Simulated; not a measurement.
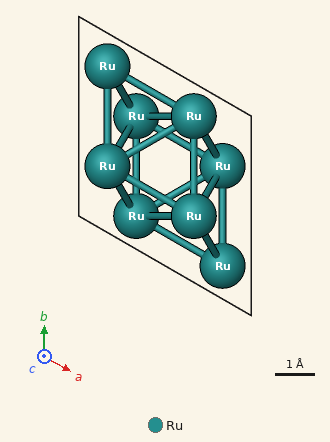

Fig. 1: The input geometry (ball-and-stick view of the cell of the calculation, along the c axis).

**Geometry relaxation, with input and output: Ru (part 1 of 2)**

System: Ru (8 atoms in the cell).
Method: DFT PBE, scalar-relativistic, plane waves, PAW, no spin polarisation.

The structure derives from an entry of the Crystallography Open Database. It belongs to a series of runs on one base structure; here: film's bulk on the substrate's plane, third vector and atoms relaxed.

The input:
```yaml
crystal:
  lattice:
    - [5.2013076695, 0.0, 0.0]
    - [-2.6006538347, 4.5044645747, 0.0]
    - [0.0, 0.0, 4.5345113204]
  atoms:
    - { symbol: Ru, position: [0.3333333333, 0.6666666667, 0.25] }
    - { symbol: Ru, position: [0.3333333333, 0.1666666667, 0.25] }
    - { symbol: Ru, position: [0.8333333333, 0.6666666667, 0.25] }
    - { symbol: Ru, position: [0.8333333333, 0.1666666667, 0.25] }
    - { symbol: Ru, position: [0.1666666667, 0.3333333333, 0.75] }
    - { symbol: Ru, position: [0.1666666667, 0.8333333333, 0.75] }
    - { symbol: Ru, position: [0.6666666667, 0.3333333333, 0.75] }
    - { symbol: Ru, position: [0.6666666667, 0.8333333333, 0.75] }
basis:
  ecutwfc: 420
kpoints:
  mp_grid: { grid: [9, 9, 8] }
hamiltonian:
  xc: pbe
scf:
  occupations: { method: gaussian, width: 0.1 }
output:
  forces: true
  stress: true
  eigenvalues: true
relax:
  adjacent_minimum: "off"
  f_tol: 0.01
  max_steps: 50
  cell: { fix: [a, b, gamma], stress_tol: 0.1 }
```

Hardware: 8 threads of AMD EPYC (Zen 5), 32 GiB of memory available, shared host.

Command:
```bash
dft run input.yaml --threads 8 --pin off --max-ram 20480MiB --backend cpu --events-out ev --progress --plain --runs-dir out
```

Output:
```
Engine: dft, x86_64-unknown-linux-gnu
Pseudopotentials: kind: paw
Pseudopotential: Ru, paw, valence charge 16, recommended cutoff 420 eV (normal), Ru.paw
Functional definition: PBE
  parameter kappa = 0.804
  parameter beta = 0.06672455060314922
  exchange = pbe_x(kappa = kappa, mu = beta*pi^2/3)
  correlation = pbe_c(beta = beta)
Crystal: 8 atoms, lattice volume = 106.240 Å³
Basis set: ecut = 420 eV, 2097 PW (Γ), exchange–correlation on 72×72×64 points (8 copies of the dense FFT grid, shifted against one another)
Bands: 77, of which v1, the nominal top of the filled ones, is band 64 counted from 1 (63 counted from 0)
Symmetry: 96 space group operations
Space group: P63/mmc (ITA 194), of the structure as read, at distance tolerance 4.7e-5 Å
k-points: 60 of 648
Non-local potential: Ru, projectors of the file, l = 0: 3, l = 1: 2, l = 2: 2, l = 3: 1
PAW form: soft (Blöchl's): semilocal exchange-correlation on the pseudo side does not see the compensation charge
PAW one-centre angular grid: Ru, 590 points (default); XC on 64 Gauss nodes
Initial density: superposition of atomic densities (neutral atoms: chi_scale 0, normalization atom), corrected by the library's trained network
Initial wavefunctions: pseudopotential atomic-orbital guess
Functional: x = pbe(κ = 0.804, μ = 0.2195149727645171), c = pbe(β = 0.06672455060314922)
SCF iter   1: F=—  HF=-47028.282872 eV  |F-HF|=—  |Δ(HF+E_count)|=         —  Δρ=6.49e-3  dr2=8.54e-3  ethr=1.77e-3  ⟨swp⟩=5.0  Hψ=14608  notcnv=0
preconditioner: auto → Kerker (q_TF=auto, 2.814 Å⁻¹)  [metal: Δε(μ)=0.005 eV  Ē_g=5.040 eV  σ=0.100 eV  W_gap=0.03  n_scr=46 (ndim 8)  ℏωp=28.8 eV  f_vac=0.000  D(μ)=6.23/eV (n_scr^D=70)]
SCF iter   2: F=—  HF=-47028.291815 eV  |F-HF|=—  |Δ(HF+E_count)|=   8.94e-3  Δρ=3.73e-3  dr2=2.96e-3  ethr=6.67e-6  ⟨swp⟩=2.1  Hψ=8104  notcnv=0
SCF iter   3: F=—  HF=-47028.295119 eV  |F-HF|=—  |Δ(HF+E_count)|=   3.30e-3  Δρ=2.49e-4  dr2=2.13e-5  ethr=2.32e-6  ⟨swp⟩=2.0  Hψ=5827  notcnv=0
SCF iter   4: F=—  HF=-47028.295280 eV  |F-HF|=—  |Δ(HF+E_count)|=   1.61e-4  Δρ=4.20e-5  dr2=8.46e-7  ethr=1.66e-8  ⟨swp⟩=2.2  Hψ=7782  notcnv=0
iter 5 did not close the SCF: its close was put off for the readings that it lacked (scf_convergence_deferred on its scf_iter line)
SCF iter   5: F=-47028.295280 eV  HF=-47028.295280 eV  |F-HF|=4.31e-9  |Δ(HF+E_count)|=   3.26e-7  Δρ=1.15e-5  dr2=8.35e-8  ethr=6.61e-10  ⟨swp⟩=2.0  Hψ=6038  notcnv=0
SCF iter   6: F=-47028.295280 eV  HF=-47028.295280 eV  |F-HF|=4.15e-10  |Δ(HF+E_count)|=   8.40e-9  Δρ=2.40e-6  dr2=4.27e-9  ethr=6.53e-11  ⟨swp⟩=5.2  Hψ=16062  notcnv=0
SCF 1 converged in 6 iterations: F = -47028.295280 eV  dr2 = 4.27e-9
  greatest PAW one-centre occupation: 0.998 electrons in one spin orbital (limit 2), on the Ru atom at site 7 (counted from 0), in its partial waves of l = 0
relax step   1: F+E_penalty+E_count = -47028.29528048 eV  Δ(F+E_penalty+E_count) = +0.000e0 eV  max|allowed force component| = 8.457e-18 eV/Å  Δτ_max = 0.0000 Å  P = +14.941 GPa  Ω = 106.240 Å³  fix = [a, b, gamma]  reactions: a +31.873, b +31.873 GPa  (6 SCF iters, dr2 threshold 1.00e-7 eV, accepted)
Crystal: 8 atoms, lattice volume = 101.060 Å³
Basis set: ecut = 420 eV, 1989 PW (Γ), exchange–correlation on 72×72×64 points (8 copies of the dense FFT grid, shifted against one another)
Initial density: handed on by an earlier stage of this run
Initial wavefunctions: those handed on with the density
iter 1 solved again at ethr=1.48e-5 eV; its pass at ethr=3.10e-3 eV (dr2=1.89e-2 eV) is discarded
SCF iter   1: F=—  HF=-47028.406509 eV  |F-HF|=—  |Δ(HF+E_count)|=         —  Δρ=5.22e-3  dr2=2.00e-2  ethr=1.48e-5  ⟨swp⟩=1.9  Hψ=23826  notcnv=0
preconditioner: auto → Kerker (q_TF=auto, 2.838 Å⁻¹)  [metal: Δε(μ)=0.006 eV  Ē_g=5.424 eV  σ=0.100 eV  W_gap=0.03  n_scr=44 (ndim 8)  ℏωp=29.5 eV  f_vac=0.000  D(μ)=6.40/eV (n_scr^D=70)]
SCF iter   2: F=—  HF=-47028.403957 eV  |F-HF|=—  |Δ(HF+E_count)|=   2.55e-3  Δρ=3.10e-3  dr2=6.58e-3  ethr=1.48e-5  ⟨swp⟩=1.0  Hψ=4621  notcnv=0
SCF iter   3: F=—  HF=-47028.403069 eV  |F-HF|=—  |Δ(HF+E_count)|=   8.88e-4  Δρ=4.78e-4  dr2=1.38e-4  ethr=5.14e-6  ⟨swp⟩=2.0  Hψ=6263  notcnv=0
SCF iter   4: F=—  HF=-47028.403086 eV  |F-HF|=—  |Δ(HF+E_count)|=   1.64e-5  Δρ=7.35e-5  dr2=2.56e-6  ethr=1.08e-7  ⟨swp⟩=2.4  Hψ=7280  notcnv=0
iter 5 did not close the SCF: its close was put off for the readings that it lacked (scf_convergence_deferred on its scf_iter line)
SCF iter   5: F=-47028.403086 eV  HF=-47028.403086 eV  |F-HF|=1.67e-9  |Δ(HF+E_count)|=   3.81e-7  Δρ=1.31e-5  dr2=9.20e-8  ethr=2.00e-9  ⟨swp⟩=1.8  Hψ=6691  notcnv=0
SCF iter   6: F=-47028.403086 eV  HF=-47028.403086 eV  |F-HF|=3.78e-10  |Δ(HF+E_count)|=   6.68e-9  Δρ=2.01e-6  dr2=1.76e-9  ethr=7.18e-11  ⟨swp⟩=1.8  Hψ=13166  notcnv=0
SCF 2 converged in 6 iterations: F = -47028.403086 eV  dr2 = 1.76e-9
relax step   2: F+E_penalty+E_count = -47028.40308598 eV  Δ(F+E_penalty+E_count) = -1.078e-1 eV  max|allowed force component| = 4.590e-18 eV/Å  Δτ_max = 0.0000 Å  P = +33.211 GPa  Ω = 101.060 Å³  energy of the carried Pulay correction = +2.484e-3 eV  fix = [a, b, gamma]  reactions: a +42.479, b +42.479 GPa  (6 SCF iters, dr2 threshold 8.00e-7 eV, accepted)
Crystal: 8 atoms, lattice volume = 103.322 Å³
Basis set: ecut = 420 eV, 2025 PW (Γ), exchange–correlation on 72×72×64 points (8 copies of the dense FFT grid, shifted against one another)
iter 1 solved again at ethr=2.57e-6 eV; its pass at ethr=3.10e-3 eV (dr2=3.29e-3 eV) is discarded
SCF iter   1: F=—  HF=-47028.490575 eV  |F-HF|=—  |Δ(HF+E_count)|=         —  Δρ=2.21e-3  dr2=3.54e-3  ethr=2.57e-6  ⟨swp⟩=2.0  Hψ=22391  notcnv=0
preconditioner: auto → Kerker (q_TF=auto, 2.827 Å⁻¹)  [metal: Δε(μ)=0.003 eV  Ē_g=5.239 eV  σ=0.100 eV  W_gap=0.02  n_scr=44 (ndim 8)  ℏωp=29.2 eV  f_vac=0.000  D(μ)=6.40/eV (n_scr^D=70)]
SCF iter   2: F=—  HF=-47028.490245 eV  |F-HF|=—  |Δ(HF+E_count)|=   3.30e-4  Δρ=1.32e-3  dr2=1.18e-3  ethr=2.57e-6  ⟨swp⟩=1.0  Hψ=4623  notcnv=0
SCF iter   3: F=—  HF=-47028.490129 eV  |F-HF|=—  |Δ(HF+E_count)|=   1.16e-4  Δρ=1.99e-4  dr2=2.81e-5  ethr=9.23e-7  ⟨swp⟩=2.0  Hψ=5999  notcnv=0
SCF iter   4: F=—  HF=-47028.490217 eV  |F-HF|=—  |Δ(HF+E_count)|=   8.83e-5  Δρ=3.93e-5  dr2=7.28e-7  ethr=2.20e-8  ⟨swp⟩=2.0  Hψ=5979  notcnv=0
iter 5 did not close the SCF: its close was put off for the readings that it lacked (scf_convergence_deferred on its scf_iter line)
SCF iter   5: F=-47028.490217 eV  HF=-47028.490217 eV  |F-HF|=7.64e-10  |Δ(HF+E_count)|=   8.51e-8  Δρ=6.38e-6  dr2=2.35e-8  ethr=5.69e-10  ⟨swp⟩=2.1  Hψ=6452  notcnv=0
SCF iter   6: F=-47028.490217 eV  HF=-47028.490217 eV  |F-HF|=1.46e-11  |Δ(HF+E_count)|=   2.28e-9  Δρ=9.63e-7  dr2=3.59e-10  ethr=1.83e-11  ⟨swp⟩=1.5  Hψ=13260  notcnv=0
SCF 3 converged in 6 iterations: F = -47028.490217 eV  dr2 = 3.59e-10
relax step   3: F+E_penalty+E_count = -47028.49021727 eV  Δ(F+E_penalty+E_count) = -8.713e-2 eV  max|allowed force component| = 9.794e-18 eV/Å  Δτ_max = 0.0000 Å  P = +24.296 GPa  Ω = 103.322 Å³  energy of the carried Pulay correction = +1.382e-3 eV  fix = [a, b, gamma]  reactions: a +37.301, b +37.301 GPa  (6 SCF iters, dr2 threshold 8.00e-7 eV, accepted)
Crystal: 8 atoms, lattice volume = 103.086 Å³
Basis set: ecut = 420 eV, 2001 PW (Γ), exchange–correlation on 72×72×64 points (8 copies of the dense FFT grid, shifted against one another)
iter 1 solved again at ethr=4.91e-8 eV; its pass at ethr=3.10e-3 eV (dr2=6.28e-5 eV) is discarded
SCF iter   1: F=—  HF=-47028.491620 eV  |F-HF|=—  |Δ(HF+E_count)|=         —  Δρ=2.35e-4  dr2=4.18e-5  ethr=4.91e-8  ⟨swp⟩=3.0  Hψ=19769  notcnv=0
preconditioner: auto → Kerker (q_TF=auto, 2.829 Å⁻¹)  [metal: Δε(μ)=0.002 eV  Ē_g=5.260 eV  σ=0.100 eV  W_gap=0.01  n_scr=44 (ndim 8)  ℏωp=29.3 eV  f_vac=0.000  D(μ)=6.39/eV (n_scr^D=70)]
SCF iter   2: F=—  HF=-47028.491701 eV  |F-HF|=—  |Δ(HF+E_count)|=   8.07e-5  Δρ=1.41e-4  dr2=1.42e-5  ethr=3.27e-8  ⟨swp⟩=1.0  Hψ=4620  notcnv=0
iter 3 did not close the SCF: its close was put off for the readings that it lacked (scf_convergence_deferred on its scf_iter line)
SCF iter   3: F=-47028.491699 eV  HF=-47028.491699 eV  |F-HF|=4.71e-8  |Δ(HF+E_count)|=   1.67e-6  Δρ=2.14e-5  dr2=2.59e-7  ethr=1.11e-8  ⟨swp⟩=2.0  Hψ=6421  notcnv=0
iter 4 did not close the SCF: its close was put off for the readings that it lacked (scf_convergence_deferred on its scf_iter line)
SCF iter   4: F=-47028.491699 eV  HF=-47028.491699 eV  |F-HF|=3.78e-10  |Δ(HF+E_count)|=   1.23e-8  Δρ=3.12e-6  dr2=5.39e-9  ethr=2.03e-10  ⟨swp⟩=2.8  Hψ=8413  notcnv=0
iter 5 did not close the SCF: its close was put off for the readings that it lacked (scf_convergence_deferred on its scf_iter line)
SCF iter   5: F=-47028.491699 eV  HF=-47028.491699 eV  |F-HF|=5.82e-11  |Δ(HF+E_count)|=  5.02e-10  Δρ=6.29e-7  dr2=2.50e-10  ethr=4.21e-12  ⟨swp⟩=2.0  Hψ=8414  notcnv=0
SCF iter   6: F=-47028.491699 eV  HF=-47028.491699 eV  |F-HF|=0.00e0  |Δ(HF+E_count)|=  7.28e-12  Δρ=9.54e-8  dr2=4.94e-12  ethr=1.00e-12  ⟨swp⟩=1.0  Hψ=9481  notcnv=0
SCF 4 converged in 6 iterations: F = -47028.491699 eV  dr2 = 4.94e-12
relax step   4: F+E_penalty+E_count = -47028.49169944 eV  Δ(F+E_penalty+E_count) = -1.482e-3 eV  max|allowed force component| = 6.577e-18 eV/Å  Δτ_max = 0.0000 Å  P = +25.155 GPa  Ω = 103.086 Å³  energy of the carried Pulay correction = +1.496e-3 eV  fix = [a, b, gamma]  reactions: a +37.800, b +37.800 GPa  (6 SCF iters, dr2 threshold 8.00e-7 eV, accepted)
Crystal: 8 atoms, lattice volume = 103.066 Å³
iter 1 solved again at ethr=3.40e-10 eV; its pass at ethr=3.10e-3 eV (dr2=4.35e-7 eV) is discarded
SCF iter   1: F=—  HF=-47028.491633 eV  |F-HF|=—  |Δ(HF+E_count)|=         —  Δρ=2.00e-5  dr2=3.01e-7  ethr=3.40e-10  ⟨swp⟩=3.0  Hψ=19669  notcnv=0
preconditioner: auto → Kerker (q_TF=auto, 2.829 Å⁻¹)  [metal: Δε(μ)=0.011 eV  Ē_g=5.261 eV  σ=0.100 eV  W_gap=0.06  n_scr=44 (ndim 8)  ℏωp=29.3 eV  f_vac=0.000  D(μ)=6.39/eV (n_scr^D=70)]
SCF iter   2: F=—  HF=-47028.491718 eV  |F-HF|=—  |Δ(HF+E_count)|=   8.50e-5  Δρ=1.21e-5  dr2=1.05e-7  ethr=2.36e-10  ⟨swp⟩=1.6  Hψ=6381  notcnv=0
iter 3 did not close the SCF: its close was put off for the readings that it lacked (scf_convergence_deferred on its scf_iter line)
SCF iter   3: F=-47028.491718 eV  HF=-47028.491718 eV  |F-HF|=3.57e-10  |Δ(HF+E_count)|=   1.23e-8  Δρ=1.78e-6  dr2=1.77e-9  ethr=8.21e-11  ⟨swp⟩=2.0  Hψ=6446  notcnv=0
iter 4 did not close the SCF: its close was put off for the readings that it lacked (scf_convergence_deferred on its scf_iter line)
SCF iter   4: F=-47028.491718 eV  HF=-47028.491718 eV  |F-HF|=7.28e-12  |Δ(HF+E_count)|=  1.31e-10  Δρ=2.82e-7  dr2=4.65e-11  ethr=1.39e-12  ⟨swp⟩=2.8  Hψ=8747  notcnv=0
iter 5 did not close the SCF: its close was put off for the readings that it lacked (scf_convergence_deferred on its scf_iter line)
SCF iter   5: F=-47028.491718 eV  HF=-47028.491718 eV  |F-HF|=0.00e0  |Δ(HF+E_count)|=    0.00e0  Δρ=5.96e-8  dr2=1.79e-12  ethr=1.00e-12  ⟨swp⟩=1.0  Hψ=4620  notcnv=0
iter 6 did not close the SCF: its close was put off for the readings that it lacked (scf_convergence_deferred on its scf_iter line)
SCF iter   6: F=-47028.491718 eV  HF=-47028.491718 eV  |F-HF|=0.00e0  |Δ(HF+E_count)|=    0.00e0  Δρ=1.17e-8  dr2=4.38e-14  ethr=1.00e-12  ⟨swp⟩=1.0  Hψ=4620  notcnv=0
SCF iter   7: F=-47028.491718 eV  HF=-47028.491718 eV  |F-HF|=7.28e-12  |Δ(HF+E_count)|=  7.28e-12  Δρ=5.59e-9  dr2=2.16e-14  ethr=1.00e-12  ⟨swp⟩=1.0  Hψ=9480  notcnv=0
SCF 5 converged in 7 iterations: F = -47028.491718 eV  dr2 = 2.16e-14
relax step   5: F+E_penalty+E_count = -47028.49171774 eV  Δ(F+E_penalty+E_count) = -1.830e-5 eV  max|allowed force component| = 5.493e-18 eV/Å  Δτ_max = 0.0000 Å  P = +25.229 GPa  Ω = 103.066 Å³  energy of the carried Pulay correction = +1.505e-3 eV  fix = [a, b, gamma]  reactions: a +37.843, b +37.843 GPa  (7 SCF iters, dr2 threshold 4.59e-8 eV, accepted)
Basis set: ecut = 420 eV, 2001 PW (Γ), exchange–correlation on 72×72×60 points (8 copies of the dense FFT grid, shifted against one another)
Initial wavefunctions: pseudopotential atomic-orbital guess (no wavefunctions were taken with the density)
iter 1 solved again at ethr=4.52e-8 eV; its pass at ethr=3.10e-3 eV (dr2=5.78e-5 eV) is discarded
SCF iter   1: F=—  HF=-47028.489920 eV  |F-HF|=—  |Δ(HF+E_count)|=         —  Δρ=1.32e-4  dr2=2.92e-6  ethr=4.52e-8  ⟨swp⟩=3.2  Hψ=27902  notcnv=0
SCF iter   2: F=—  HF=-47028.489880 eV  |F-HF|=—  |Δ(HF+E_count)|=   3.98e-5  Δρ=6.75e-5  dr2=6.92e-7  ethr=2.28e-9  ⟨swp⟩=1.9  Hψ=7108  notcnv=0
SCF iter   3: F=—  HF=-47028.489880 eV  |F-HF|=—  |Δ(HF+E_count)|=   3.40e-7  Δρ=5.97e-6  dr2=1.00e-8  ethr=5.41e-10  ⟨swp⟩=2.0  Hψ=8306  notcnv=0
iter 4 did not close the SCF: its close was put off for the readings that it lacked (scf_convergence_deferred on its scf_iter line)
SCF iter   4: F=-47028.489880 eV  HF=-47028.489880 eV  |F-HF|=7.28e-12  |Δ(HF+E_count)|=   3.75e-9  Δρ=7.26e-7  dr2=1.41e-10  ethr=7.84e-12  ⟨swp⟩=2.1  Hψ=6991  notcnv=0
iter 5 did not close the SCF: its close was put off for the readings that it lacked (scf_convergence_deferred on its scf_iter line)
SCF iter   5: F=-47028.489880 eV  HF=-47028.489880 eV  |F-HF|=0.00e0  |Δ(HF+E_count)|=  7.28e-12  Δρ=1.04e-7  dr2=4.81e-12  ethr=1.00e-12  ⟨swp⟩=1.4  Hψ=4699  notcnv=0
iter 6 did not close the SCF: its close was put off for the readings that it lacked (scf_convergence_deferred on its scf_iter line)
SCF iter   6: F=-47028.489880 eV  HF=-47028.489880 eV  |F-HF|=7.28e-12  |Δ(HF+E_count)|=    0.00e0  Δρ=1.92e-8  dr2=2.21e-13  ethr=1.00e-12  ⟨swp⟩=1.0  Hψ=4620  notcnv=0
iter 7 did not close the SCF: its close was put off for the readings that it lacked (scf_convergence_deferred on its scf_iter line)
SCF iter   7: F=-47028.489880 eV  HF=-47028.489880 eV  |F-HF|=2.18e-11  |Δ(HF+E_count)|=  1.46e-11  Δρ=7.67e-9  dr2=3.47e-14  ethr=1.00e-12  ⟨swp⟩=1.0  Hψ=4620  notcnv=0
SCF iter   8: F=-47028.489880 eV  HF=-47028.489880 eV  |F-HF|=1.46e-11  |Δ(HF+E_count)|=    0.00e0  Δρ=1.44e-9  dr2=9.09e-16  ethr=1.00e-12  ⟨swp⟩=1.9  Hψ=9832  notcnv=0
SCF 6 converged in 8 iterations: F = -47028.489880 eV  dr2 = 9.09e-16
relax step   6: F+E_penalty+E_count = -47028.48988045 eV  Δ(F+E_penalty+E_count) = +1.837e-3 eV  max|allowed force component| = 7.770e-18 eV/Å  Δτ_max = 0.0000 Å  P = +25.253 GPa  Ω = 103.066 Å³  fix = [a, b, gamma]  reactions: a +37.862, b +37.862 GPa  stress off target by 3.73e-2 GPa on what of the cell is left free  SCF on the basis re-selected at this cell (its energy is not comparable with the rows above)  (8 SCF iters)
```

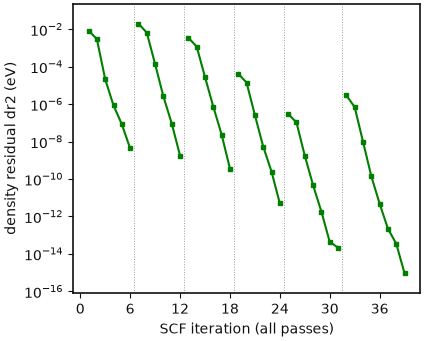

Fig. 2: Convergence of the self-consistent field: density residual dr2 against the SCF iteration. The dotted lines part the SCF passes of the relaxation: geometry steps, rejected trials and re-solves on a re-selected basis. The 6 passes take 6 to 8 iterations each, 39 in all.

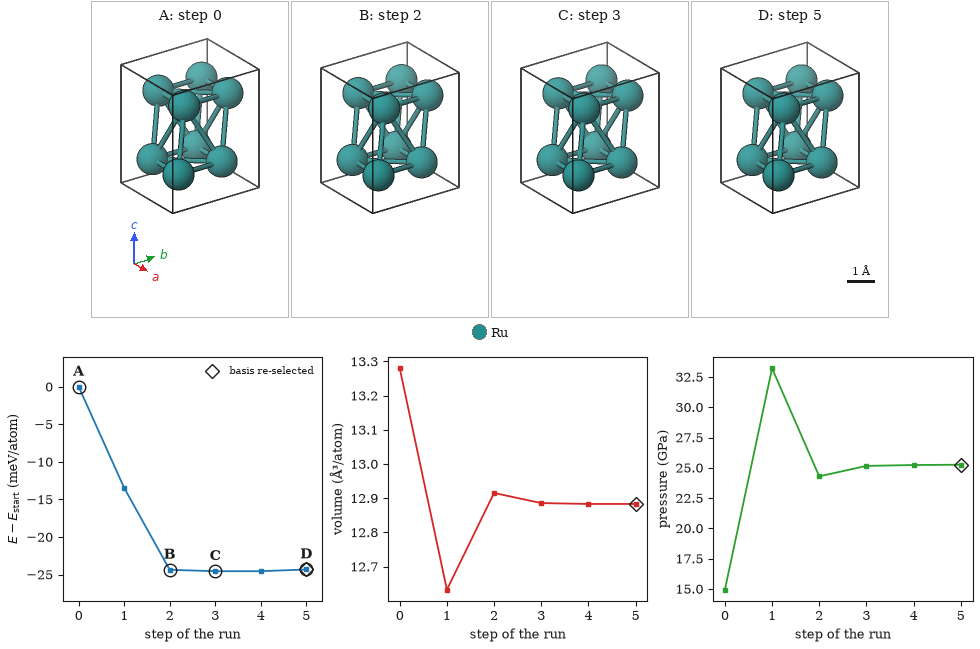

Fig. 3: Frames of the relaxation (ball-and-stick view of the cell of the calculation, seen slightly off an axis) above the curves, on which the letters mark them (the first geometry is step 0 here and step 1 in the log).

Timing: the PBE cell relaxation behind this (8 atoms in its input) took 6.9 s (wall time) on 8 threads of AMD EPYC 9R45 (Zen 5). The machine was shared, and the program was a development build.
